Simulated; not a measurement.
**SiH₃ (doublet): PBE, BLYP, r2SCAN, B97M-V, PBE0, B3LYP, wB97M-V, B2PLYP over vertical spin and charge gaps, def2-QZVPP**

Aim: run SiH₃ (doublet) with these functionals over vertical spin and charge gaps, and hold them against the top wave-function level at the same points.

Method: def2-QZVPP, all electrons in the functionals, frozen cores in the correlation of double hybrids and RPA; program: unnamed code, Gaussian basis.

To be run: PBE, BLYP, r2SCAN, B97M-V, PBE0, B3LYP, wB97M-V, B2PLYP, at charge 0, doublet; charge 0, quartet; charge 1, singlet; charge 1, triplet.

2 further runs of the same task are left out: 2 set aside as unsound or not needed.

## 1. What is computed

The geometry is a PBE0/def2-TZVP stationary point (not a proven minimum).

4 atoms, charge 0, spin multiplicity 2.

Atoms are counted from 1 here; the program's logs count them from 0.

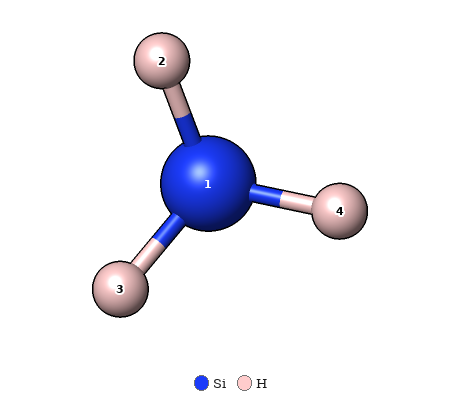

The geometry (silicon blue, hydrogen pink); atoms are numbered from 1 in the order of the file.

No dispersion term is added; B97M-V, wB97M-V hold VV10 nonlocal correlation. B3LYP takes the VWN-RPA correlation.

The geometry shown and the zero of energy belong to the point charge 0, doublet. The yardstick, UCCSD(T), and other wave-function levels (R restricted, U unrestricted, valence and pair active spaces) come from earlier runs.

## 2. PBE, charge 0, doublet

in.yaml reads:

```yaml
crystal:
  periodic: [false, false, false]
  atoms:
    - {symbol: Si, position_ang: [0.000090, -0.000062, -0.043737]}
    - {symbol: H, position_ang: [1.415348, 0.014593, 0.409118]}
    - {symbol: H, position_ang: [-0.721058, 1.220018, 0.403029]}
    - {symbol: H, position_ang: [-0.696788, -1.232882, 0.406559]}
basis:
  gaussian: {orbitals: "def2-QZVPP.json"}
magnetization: {spin_polarized: true, initial_magnetization: 1}
hamiltonian: {xc: {name: PBE}}
output: {orbitals: {seedname: orbitals}}
```

Started as:

```bash
dft run in.yaml --threads 2 --pin off --events-out ev --progress --plain --max-ram 24576MiB --backend cuda --devices 0, --max-vram 18GiB
```

Log:

```text
Functional definition: PBE
  name "PBE"
  cite "Perdew, Burke & Ernzerhof, Phys. Rev. Lett. 77, 3865 (1996) doi:10.1103/PhysRevLett.77.3865"
  parent pbe
  parameter kappa = 0.804
  parameter beta = 0.06672455060314922
  exchange = pbe_x(kappa = kappa, mu = beta*pi^2/3)
  correlation = pbe_c(beta = beta)
551 factors; their error is unknown
mean field evaluation 1: about -7919.9607 eV, gradient 1.1e1 eV
mean field evaluation 2: about -7920.5876 eV, gradient 6.8e0 eV
mean field evaluation 4: about -7920.9082 eV, gradient 1.0e-1 eV
mean field evaluation 8: about -7920.9061 eV, gradient 9.1e-3 eV
mean field -7920.90612700 eV, -291.0879311844 hartree, gradient 2.2e-5 eV, S^2 0.752930; 0 other end points of the search recorded, 0 dependent functions left out
reference -7920.90617264 eV, -291.0879328614 hartree; 9, 8 occupied and 151, 152 virtual orbitals, 551 factors
Total energy: -7920.90617264 eV, -291.0879328614 hartree
```

It took 5.5 s on 1 × H100 (card shared with other runs) with 2 threads of AMD EPYC 7R13, shared host; peak host memory 0.75 GiB.

From the report: ⟨S²⟩ of the determinant 0.753 (pure doublet: 0.75).

## 3. PBE, charge 0, quartet

Changes to in.yaml since step 2:

```diff
@@ -9,3 +9,3 @@
   gaussian: {orbitals: "def2-QZVPP.json"}
-magnetization: {spin_polarized: true, initial_magnetization: 1}
+magnetization: {spin_polarized: true, initial_magnetization: 3}
 hamiltonian: {xc: {name: PBE}}
```

The command is unchanged.

Log (excerpt; [...] marks lines left out):

```text
Functional definition: PBE
  name "PBE"
  cite "Perdew, Burke & Ernzerhof, Phys. Rev. Lett. 77, 3865 (1996) doi:10.1103/PhysRevLett.77.3865"
  parent pbe
[...]
551 factors; their error is unknown
[...]
mean field -7912.89943573 eV, -290.7936907074 hartree, gradient 3.0e-6 eV, S^2 3.753124; 16 other end points of the search recorded, 0 dependent functions left out
reference -7912.89948308 eV, -290.7936924474 hartree; 10, 7 occupied and 150, 153 virtual orbitals, 551 factors
Total energy: -7912.89948308 eV, -290.7936924474 hartree
```

Wall time 14 s (1 × H100 (card shared with other runs) with 2 threads of AMD EPYC 7R13, shared host); peak host memory 0.76 GiB.

From the report: ⟨S²⟩ of the determinant 3.753 (pure quartet: 3.75).

From charge 0, doublet: +8.007 eV.

## 4. PBE, charge 1, singlet

Changes to in.yaml since step 3:

```diff
@@ -9,3 +9,3 @@
   gaussian: {orbitals: "def2-QZVPP.json"}
-magnetization: {spin_polarized: true, initial_magnetization: 3}
+total_charge: 1
 hamiltonian: {xc: {name: PBE}}
```

Launched as before.

Log (excerpt; [...] marks lines left out):

```text
Functional definition: PBE
  name "PBE"
  cite "Perdew, Burke & Ernzerhof, Phys. Rev. Lett. 77, 3865 (1996) doi:10.1103/PhysRevLett.77.3865"
  parent pbe
[...]
551 factors; their error is unknown
[...]
mean field -7912.01539066 eV, -290.7612026501 hartree, gradient 7.2e-6 eV, S^2 0.000000; 0 other end points of the search recorded, 0 dependent functions left out
reference -7912.01542908 eV, -290.7612040618 hartree; 8, 8 occupied and 152, 152 virtual orbitals, 551 factors
Total energy: -7912.01542908 eV, -290.7612040618 hartree
```

Run time: 2.7 s. Hardware: 1 × H100 (card shared with other runs) with 2 threads of AMD EPYC 7R13, shared host; peak host memory 0.74 GiB.

From charge 0, doublet: +8.891 eV.

## 5. PBE, charge 1, triplet

Changes to in.yaml since step 4:

```diff
@@ -10,2 +10,3 @@
 total_charge: 1
+magnetization: {spin_polarized: true, initial_magnetization: 2}
 hamiltonian: {xc: {name: PBE}}
```

Launched as before.

Log (excerpt; [...] marks lines left out):

```text
Functional definition: PBE
  name "PBE"
  cite "Perdew, Burke & Ernzerhof, Phys. Rev. Lett. 77, 3865 (1996) doi:10.1103/PhysRevLett.77.3865"
  parent pbe
[...]
551 factors; their error is unknown
[...]
mean field -7908.51307728 eV, -290.6324950073 hartree, gradient 1.3e-5 eV, S^2 2.003734; 6 other end points of the search recorded, 0 dependent functions left out
reference -7908.51312215 eV, -290.6324966563 hartree; 9, 7 occupied and 151, 153 virtual orbitals, 551 factors
Total energy: -7908.51312215 eV, -290.6324966563 hartree
```

It took 7 s on 1 × H100 (card shared with other runs) with 2 threads of AMD EPYC 7R13, shared host; peak host memory 0.77 GiB.

From the report: ⟨S²⟩ of the determinant 2.004 (pure triplet: 2.00).

From charge 0, doublet: +12.393 eV.

## 6. BLYP, charge 0, doublet

Changes to in.yaml since step 5:

```diff
@@ -9,5 +9,3 @@
   gaussian: {orbitals: "def2-QZVPP.json"}
-total_charge: 1
-magnetization: {spin_polarized: true, initial_magnetization: 2}
-hamiltonian: {xc: {name: PBE}}
-output: {orbitals: {seedname: orbitals}}
+magnetization: {spin_polarized: true, initial_magnetization: 1}
+hamiltonian: {xc: {name: BLYP}}
```

Same command.

Log (excerpt; [...] marks lines left out):

```text
Functional definition: BLYP
  name "BLYP"
  cite "Becke, Phys. Rev. A 38, 3098 (1988) doi:10.1103/PhysRevA.38.3098"
  cite "Lee, Yang & Parr, Phys. Rev. B 37, 785 (1988) doi:10.1103/PhysRevB.37.785"
[...]
551 factors; their error is unknown
[...]
mean field -7925.05973895 eV, -291.2405736080 hartree, gradient 3.1e-5 eV, S^2 0.751844; 0 other end points of the search recorded, 0 dependent functions left out
reference -7925.06004617 eV, -291.2405848982 hartree; 9, 8 occupied and 151, 152 virtual orbitals, 551 factors
Total energy: -7925.06004617 eV, -291.2405848982 hartree
```

Run time: 9.5 s. Hardware: 1 × H100 (card shared with other runs) with 2 threads of AMD EPYC 7R13, shared host; peak host memory 0.75 GiB.

From the report: ⟨S²⟩ of the determinant 0.752 (pure doublet: 0.75).

## 7. BLYP, charge 0, quartet

Changes to in.yaml since step 6:

```diff
@@ -9,3 +9,3 @@
   gaussian: {orbitals: "def2-QZVPP.json"}
-magnetization: {spin_polarized: true, initial_magnetization: 1}
+magnetization: {spin_polarized: true, initial_magnetization: 3}
 hamiltonian: {xc: {name: BLYP}}
```

Same command.

Log (excerpt; [...] marks lines left out):

```text
Functional definition: BLYP
  name "BLYP"
  cite "Becke, Phys. Rev. A 38, 3098 (1988) doi:10.1103/PhysRevA.38.3098"
  cite "Lee, Yang & Parr, Phys. Rev. B 37, 785 (1988) doi:10.1103/PhysRevB.37.785"
[...]
551 factors; their error is unknown
[...]
mean field -7916.88979399 eV, -290.9403336683 hartree, gradient 2.4e-6 eV, S^2 3.752888; 15 other end points of the search recorded, 0 dependent functions left out
reference -7916.89009070 eV, -290.9403445722 hartree; 10, 7 occupied and 150, 153 virtual orbitals, 551 factors
Total energy: -7916.89009070 eV, -290.9403445722 hartree
```

Wall time 15 s (1 × H100 (card shared with other runs) with 2 threads of AMD EPYC 7R13, shared host); peak host memory 0.77 GiB.

From the report: ⟨S²⟩ of the determinant 3.753 (pure quartet: 3.75).

From charge 0, doublet: +8.170 eV.

## 8. BLYP, charge 1, singlet

Changes to in.yaml since step 7:

```diff
@@ -9,3 +9,3 @@
   gaussian: {orbitals: "def2-QZVPP.json"}
-magnetization: {spin_polarized: true, initial_magnetization: 3}
+total_charge: 1
 hamiltonian: {xc: {name: BLYP}}
```

The command is unchanged.

Log (excerpt; [...] marks lines left out):

```text
Functional definition: BLYP
  name "BLYP"
  cite "Becke, Phys. Rev. A 38, 3098 (1988) doi:10.1103/PhysRevA.38.3098"
  cite "Lee, Yang & Parr, Phys. Rev. B 37, 785 (1988) doi:10.1103/PhysRevB.37.785"
[...]
551 factors; their error is unknown
[...]
mean field -7916.35103843 eV, -290.9205347668 hartree, gradient 1.3e-5 eV, S^2 0.000000; 0 other end points of the search recorded, 0 dependent functions left out
reference -7916.35131545 eV, -290.9205449472 hartree; 8, 8 occupied and 152, 152 virtual orbitals, 551 factors
Total energy: -7916.35131545 eV, -290.9205449472 hartree
```

Run time: 4.2 s. Hardware: 1 × H100 (card shared with other runs) with 2 threads of AMD EPYC 7R13, shared host; peak host memory 0.73 GiB.

From charge 0, doublet: +8.709 eV.

## 9. BLYP, charge 1, triplet

Changes to in.yaml since step 8:

```diff
@@ -10,2 +10,3 @@
 total_charge: 1
+magnetization: {spin_polarized: true, initial_magnetization: 2}
 hamiltonian: {xc: {name: BLYP}}
```

The command is unchanged.

Log (excerpt; [...] marks lines left out):

```text
Functional definition: BLYP
  name "BLYP"
  cite "Becke, Phys. Rev. A 38, 3098 (1988) doi:10.1103/PhysRevA.38.3098"
  cite "Lee, Yang & Parr, Phys. Rev. B 37, 785 (1988) doi:10.1103/PhysRevB.37.785"
[...]
551 factors; their error is unknown
[...]
mean field -7912.72949103 eV, -290.7874453548 hartree, gradient 3.7e-6 eV, S^2 2.003674; 5 other end points of the search recorded, 0 dependent functions left out
reference -7912.72977400 eV, -290.7874557535 hartree; 9, 7 occupied and 151, 153 virtual orbitals, 551 factors
Total energy: -7912.72977400 eV, -290.7874557535 hartree
```

Wall time 8.5 s (1 × H100 (card shared with other runs) with 2 threads of AMD EPYC 7R13, shared host); peak host memory 0.76 GiB.

From the report: ⟨S²⟩ of the determinant 2.004 (pure triplet: 2.00).

From charge 0, doublet: +12.330 eV.

## 10. r2SCAN, charge 0, doublet

Changes to in.yaml since step 9:

```diff
@@ -9,4 +9,3 @@
   gaussian: {orbitals: "def2-QZVPP.json"}
-total_charge: 1
-magnetization: {spin_polarized: true, initial_magnetization: 2}
-hamiltonian: {xc: {name: BLYP}}
+magnetization: {spin_polarized: true, initial_magnetization: 1}
+hamiltonian: {xc: {name: r2SCAN}}
```

Launched as before.

Log (excerpt; [...] marks lines left out):

```text
Functional definition: r2SCAN
  name "r2SCAN"
  cite "Furness, Kaplan, Ning, Perdew & Sun, J. Phys. Chem. Lett. 11, 8208 (2020) doi:10.1021/acs.jpclett.0c02405"
  cite "Furness, Kaplan, Ning, Perdew & Sun, J. Phys. Chem. Lett. 11, 9248 (2020) doi:10.1021/acs.jpclett.0c03077"
  parent r2scan
[...]
551 factors; their error is unknown
[...]
mean field -7924.44681784 eV, -291.2180491725 hartree, gradient 4.5e-5 eV, S^2 0.755505; 0 other end points of the search recorded, 0 dependent functions left out
reference -7924.44683604 eV, -291.2180498417 hartree; 9, 8 occupied and 151, 152 virtual orbitals, 551 factors
Total energy: -7924.44683604 eV, -291.2180498417 hartree
```

Run time: 6 s. Hardware: 1 × H100 (card shared with other runs) with 2 threads of AMD EPYC 7R13, shared host; peak host memory 0.76 GiB.

From the report: ⟨S²⟩ of the determinant 0.756 (pure doublet: 0.75).

## 11. r2SCAN, charge 0, quartet

Changes to in.yaml since step 10:

```diff
@@ -9,3 +9,3 @@
   gaussian: {orbitals: "def2-QZVPP.json"}
-magnetization: {spin_polarized: true, initial_magnetization: 1}
+magnetization: {spin_polarized: true, initial_magnetization: 3}
 hamiltonian: {xc: {name: r2SCAN}}
```

Same command.

Log (excerpt; [...] marks lines left out):

```text
Functional definition: r2SCAN
  name "r2SCAN"
  cite "Furness, Kaplan, Ning, Perdew & Sun, J. Phys. Chem. Lett. 11, 8208 (2020) doi:10.1021/acs.jpclett.0c02405"
  cite "Furness, Kaplan, Ning, Perdew & Sun, J. Phys. Chem. Lett. 11, 9248 (2020) doi:10.1021/acs.jpclett.0c03077"
  parent r2scan
[...]
551 factors; their error is unknown
[...]
mean field -7916.28258863 eV, -290.9180192832 hartree, gradient 6.3e-6 eV, S^2 3.756246; 12 other end points of the search recorded, 0 dependent functions left out
reference -7916.28260781 eV, -290.9180199879 hartree; 10, 7 occupied and 150, 153 virtual orbitals, 551 factors
Total energy: -7916.28260781 eV, -290.9180199879 hartree
```

Run time: 18 s. Hardware: 1 × H100 (card shared with other runs) with 2 threads of AMD EPYC 7R13, shared host; peak host memory 0.78 GiB.

From the report: ⟨S²⟩ of the determinant 3.756 (pure quartet: 3.75).

From charge 0, doublet: +8.164 eV.

## 12. r2SCAN, charge 1, singlet

Changes to in.yaml since step 11:

```diff
@@ -9,3 +9,3 @@
   gaussian: {orbitals: "def2-QZVPP.json"}
-magnetization: {spin_polarized: true, initial_magnetization: 3}
+total_charge: 1
 hamiltonian: {xc: {name: r2SCAN}}
```

Same command.

Log (excerpt; [...] marks lines left out):

```text
Functional definition: r2SCAN
  name "r2SCAN"
  cite "Furness, Kaplan, Ning, Perdew & Sun, J. Phys. Chem. Lett. 11, 8208 (2020) doi:10.1021/acs.jpclett.0c02405"
  cite "Furness, Kaplan, Ning, Perdew & Sun, J. Phys. Chem. Lett. 11, 9248 (2020) doi:10.1021/acs.jpclett.0c03077"
  parent r2scan
[...]
551 factors; their error is unknown
[...]
mean field -7915.39510289 eV, -290.8854047838 hartree, gradient 4.3e-5 eV, S^2 0.000000; 0 other end points of the search recorded, 0 dependent functions left out
reference -7915.39511483 eV, -290.8854052226 hartree; 8, 8 occupied and 152, 152 virtual orbitals, 551 factors
Total energy: -7915.39511483 eV, -290.8854052226 hartree
```

Wall time 3.9 s (1 × H100 (card shared with other runs) with 2 threads of AMD EPYC 7R13, shared host); peak host memory 0.74 GiB.

From charge 0, doublet: +9.052 eV.

## 13. r2SCAN, charge 1, triplet

Changes to in.yaml since step 12:

```diff
@@ -10,2 +10,3 @@
 total_charge: 1
+magnetization: {spin_polarized: true, initial_magnetization: 2}
 hamiltonian: {xc: {name: r2SCAN}}
```

The command is unchanged.

Log (excerpt; [...] marks lines left out):

```text
Functional definition: r2SCAN
  name "r2SCAN"
  cite "Furness, Kaplan, Ning, Perdew & Sun, J. Phys. Chem. Lett. 11, 8208 (2020) doi:10.1021/acs.jpclett.0c02405"
  cite "Furness, Kaplan, Ning, Perdew & Sun, J. Phys. Chem. Lett. 11, 9248 (2020) doi:10.1021/acs.jpclett.0c03077"
  parent r2scan
[...]
551 factors; their error is unknown
[...]
mean field -7911.95030260 eV, -290.7588107079 hartree, gradient 7.3e-6 eV, S^2 2.008826; 6 other end points of the search recorded, 0 dependent functions left out
reference -7911.95031846 eV, -290.7588112910 hartree; 9, 7 occupied and 151, 153 virtual orbitals, 551 factors
Total energy: -7911.95031846 eV, -290.7588112910 hartree
```

It took 9 s on 1 × H100 (card shared with other runs) with 2 threads of AMD EPYC 7R13, shared host; peak host memory 0.78 GiB.

From the report: ⟨S²⟩ of the determinant 2.009 (pure triplet: 2.00).

From charge 0, doublet: +12.497 eV.

(Continued in part 2 of 3.)
